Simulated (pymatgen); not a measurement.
# Site occupancy in a powder pattern: S for O in TiO

TiO in the tetragonal space group I4/mmm, a = 2.821 Å and c = 35.056 Å (computed by DFT). Kinematic patterns for Cu Kα₁ radiation (1.5406 Å), with 10 %, 30 % and 50 % of the O atoms replaced at random by S. Each pattern is scaled to its strongest line.

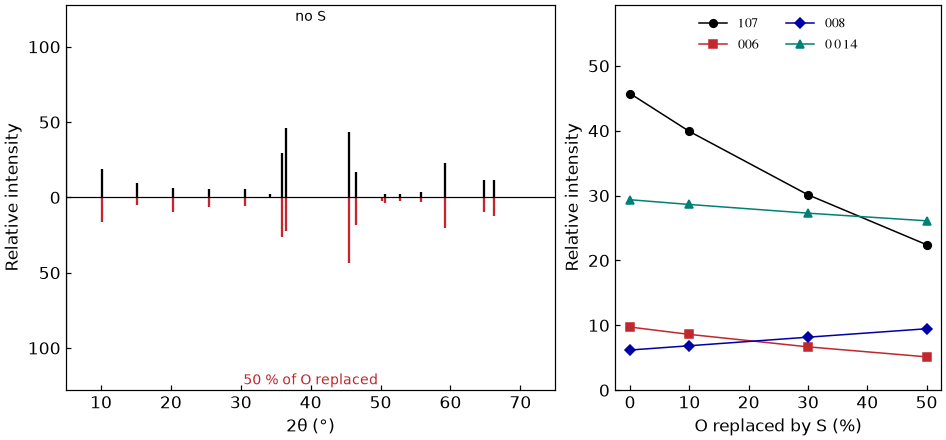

(107) at 36.52° changes most, from 46 % of the strongest line to 22 %. S has 16 electrons, O 8, so the site scatters X-rays more strongly, and lines in which it adds to or cancels the other atoms grow or fade. The cell was kept fixed, so the lines stay where they are; in a real solid solution the lattice constants would change too and shift them. The run says nothing on whether this crystal structure is the stable one.

Run times and hardware (pymatgen, X-ray powder pattern, TiO): 4 runs, 1.5 s each, on 1 thread of Arm Neoverse V1, shared host.
